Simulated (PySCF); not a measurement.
# USVWN5/cc-pVTZ run of NS (Mononitrogen monosulfide)

Wanted: a single-point energy of NS (Mononitrogen monosulfide). The job is set up through a Python script.

The calculation is run with PySCF 2.14.0.

4 further runs of the same task are left out: 4 set aside as unsound or not needed.

**What was measured.**

NIST CCCBDB quotes, for the gas: dipole moment 1.81 D.

The runs below are set against these values where they give the same quantity.

## Step 1: The structure to begin with

NS has 2 atoms, charge 0, and is taken as a doublet. SMILES: `[N]=S`. Geometry: relaxed at PBE0-D4/def2-TZVP.

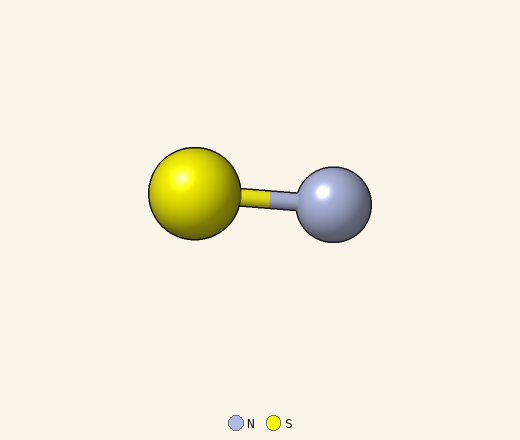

Viewed from a chosen angle; nitrogen light blue, sulfur yellow.

## Step 2: The energy at USVWN5/cc-pVTZ

Input file job.py:

```python
from pyscf import gto, dft

system = gto.M(
    atom='N -0.000000 -0.000000 -0.011220; S 0.000000 0.000000 1.474400',
    basis='cc-pvtz',
    spin=1,
    max_memory=1860,
    verbose=3,
)

myscf = dft.UKS(system, xc='svwn')
myscf.conv_tol = 1e-10
myscf.grids.level = 5
myscf.kernel()
if not myscf.converged:
    myscf = myscf.newton().run(myscf.mo_coeff, myscf.mo_occ)

energy = myscf.e_tot
print('E(%s) = %.9f' % ('SVWN5', energy))
```

Run with:

```console
$ OMP_NUM_THREADS=1 python job.py
```

Standard output:

```text
WARN: HOMO -0.177016263122649 >= LUMO -0.176893236436377

SCF not converged.
SCF energy = -451.095716197278 after 50 cycles  <S^2> = 0.75288287  2S+1 = 2.0028808

WARN: HOMO -0.17399156568395224 > LUMO -0.1760210156348416 was found in the canonicalized orbitals.

converged SCF energy = -451.096615640134  <S^2> = 0.75244887  2S+1 = 2.0024474
E(SVWN5) = -451.096615640
```

Wall time 22 s (1 thread of Arm Neoverse V1, shared host); peak memory 0.22 GiB.

## Step 3: Results

Level: USVWN5/cc-pVTZ.

```
                          quantity          value
                      total energy  -451.09662 Eh
                     dipole moment         1.88 D
HOMO energy (highest over α and β)       -4.73 eV
                              ⟨S²⟩          0.752
```

In words: The run may have ended on a state above the lowest. Experiment gives 1.81 D for the dipole moment (NIST CCCBDB), so the computed value is 0.07 D (4 %) too high.
